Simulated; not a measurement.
# ScS: what the electrons do

Space group Fm-3m.

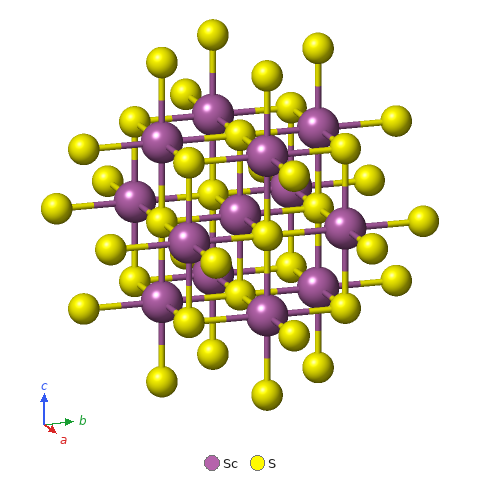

The conventional cell.

Input file:

```
crystal:
  lattice:
    - [0.0, 2.583, 2.583]
    - [2.583, 0.0, 2.583]
    - [2.583, 2.583, 0.0]
  atoms:
    - { symbol: Sc, position: [0.5, 0.5, 0.5] }
    - { symbol: S, position: [0.0, 0.0, 0.0] }
basis:
  ecutwfc: 420
  fft_grid_basis: typed
kpoints:
  mp_grid: { grid: [10, 10, 10] }
hamiltonian:
  xc: pbesol
scf:
  occupations: { method: gaussian, width: 0.05 }
output:
  forces: true
  stress: true
  eigenvalues: true
  bader: true
  write_density: true
  volumetric_format: npy
  elf: true
```

Launched as:

```sh
dft run input.yaml --threads 1 --pin off --max-ram 2560MiB --backend cpu --events-out ev --progress --plain --runs-dir out
```

The picture shows the conventional cell (a = 5.17 Å, b = 5.17 Å, c = 5.17 Å, α = 90.00°, β = 90.00°, γ = 90.00°).

Computed with DFT PBEsol, scalar-relativistic, plane waves, PAW.

Core electrons are frozen (PAW), so the maps are meaningful between the atoms, not at the nuclei.

### 1. Bonding charge

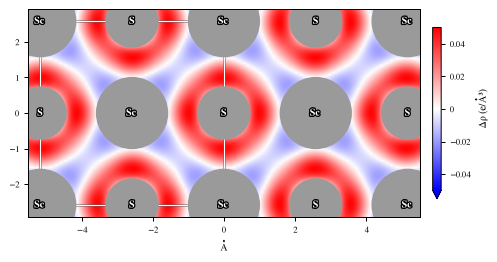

*Density of the crystal less the sum of free-atom densities: a map on the (001) plane of the conventional cell, with grey discs over the atomic cores. Cores are masked to 1.0 Å (Sc) and 0.7 Å (S).*

**Where does charge go when the atoms form this crystal?**

S–Sc (2.58 Å): Δρ is +0.03 e/Å³ at the midpoint.
Over the whole cell, outside the masked cores, the largest gain, 0.05 e/Å³, lies 1.0 Å from a sulfur nucleus and 1.5 Å from a scandium one, and the largest loss, 0.02 e/Å³, lies 1.3 Å from a scandium nucleus.
In all about 0.14 e an atom is rearranged against the free atoms.
Bader charges: Sc +1.53 and S −1.53 e.

### 2. One group of states

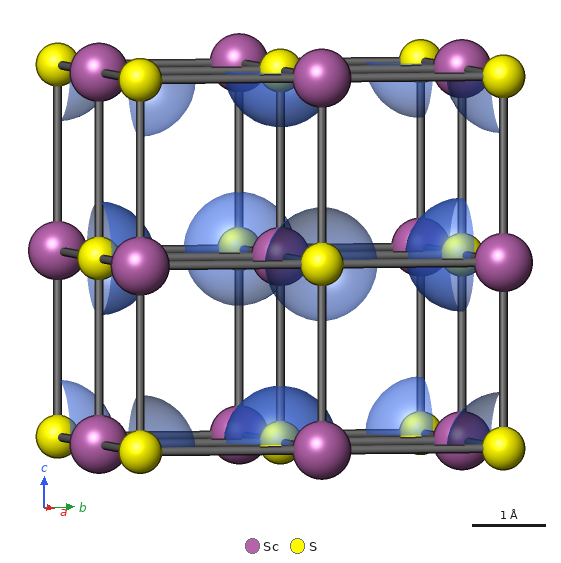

Density of the Kohn–Sham states from −15.6 to −14.1 eV about the Fermi level (a separate group of bands (semicore or deep states)), scaled to one electron a cell: blue surface at 0.15 1/Å³, in the conventional cell seen at an oblique angle.

**Describe these states.**

Projected on a minimal set of atomic orbitals (Löwdin), they are S 3s (80 %), Sc 4s (10 %) and Sc 3d (10 %).
In space (atomic cells sized by Bader volumes) the density divides as S about 95 % and Sc little.
The group holds 2 electrons when full, in the cell of the calculation (2 atoms).

### 3. Doping

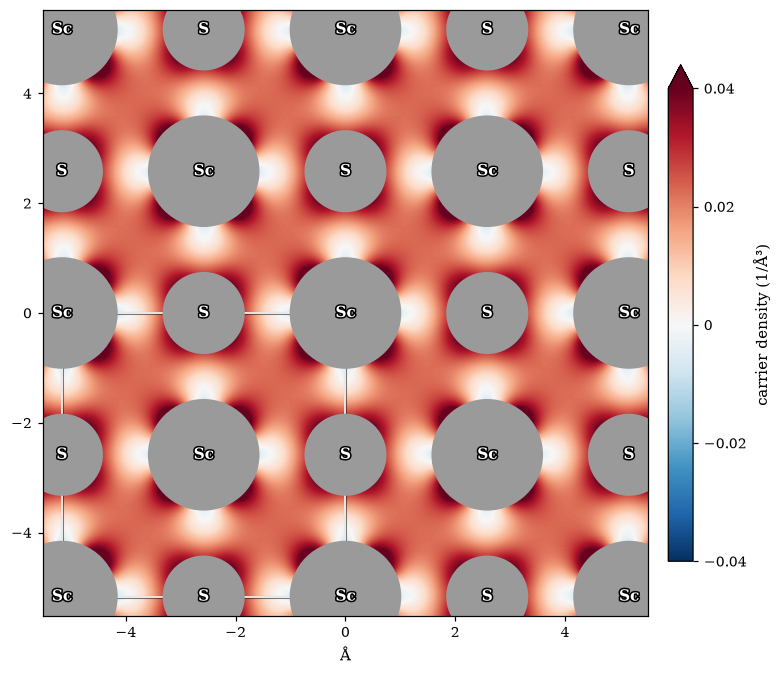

Where the hole sits when 0.2 electron is taken from the 2-atom cell of the calculation (uniform compensating background, atoms fixed); the change of density for each carrier, counted positive where the carrier is: a map on the (010) plane of the conventional cell, with grey discs over the atomic cores. Cores are masked to 1.0 Å (Sc) and 0.7 Å (S).

**Describe the change of density.**

Summed over atomic cells sized by the Bader volumes, the hole divides as S about 60 % and Sc about 40 %; the most favoured element is Sc, which fills 30 % of the volume.
- Over the whole cell, outside the cores, it is densest at the edge of the masked core of Sc.
- The counter-flow of charge adds up to under 0.1 e for each carrier.
- These are shares of the net change, screening included; the states that take the carrier can be more concentrated.
- This is very heavy doping, far beyond the dilute limit.

### 4. Change of volume

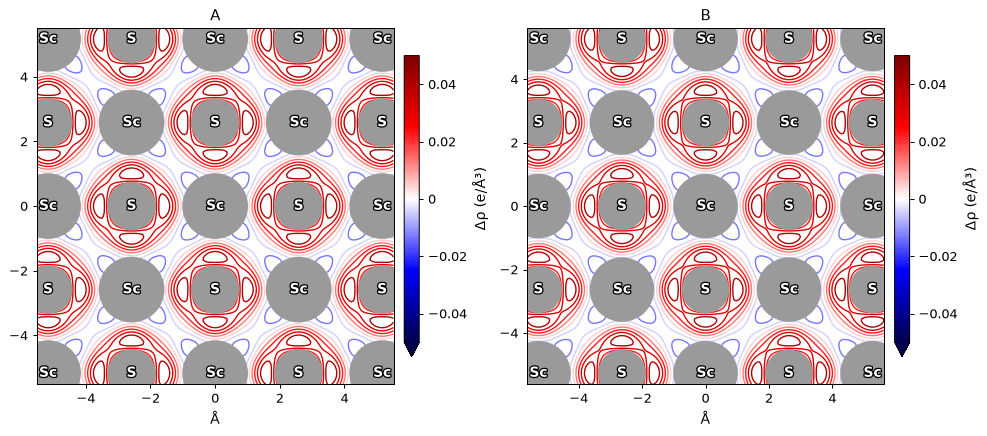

ScS: deformation density on the (010) plane of the conventional cell at two volumes, with the same fractional coordinates and one colour scale. Grey discs cover the cores. Panel B has 106 % of the volume of panel A.

**What changes between the database cell and the scaled one?**

From A to B, S–Sc goes from 2.58 to 2.63 Å, and Δρ at its midpoint stays at +0.03 e/Å³.
- The pressure is −1.2 GPa in A and −6.6 GPa in B.
- Bader charges in A: Sc +1.53 and S −1.53 e; in B: Sc +1.54 and S −1.54 e.
- The rearranged charge is 0.14 e an atom in A and 0.14 e in B.

### 5. Putting it together

Charge passes from Sc (Pauling electronegativity 1.36) to S (2.58), the direction that the scale predicts; the Bader charges fall short of whole formal charges, as they usually do. The two pressures give a mean stiffness −ΔP/Δln V of about 92 GPa over this range, with the atoms held at their fractional positions.

Run times: 11 s (base cell), 1.7 s (state densities), 10 s (hole) and 11 s (scaled cell), on 1 thread of Arm Neoverse V1, on a shared host.
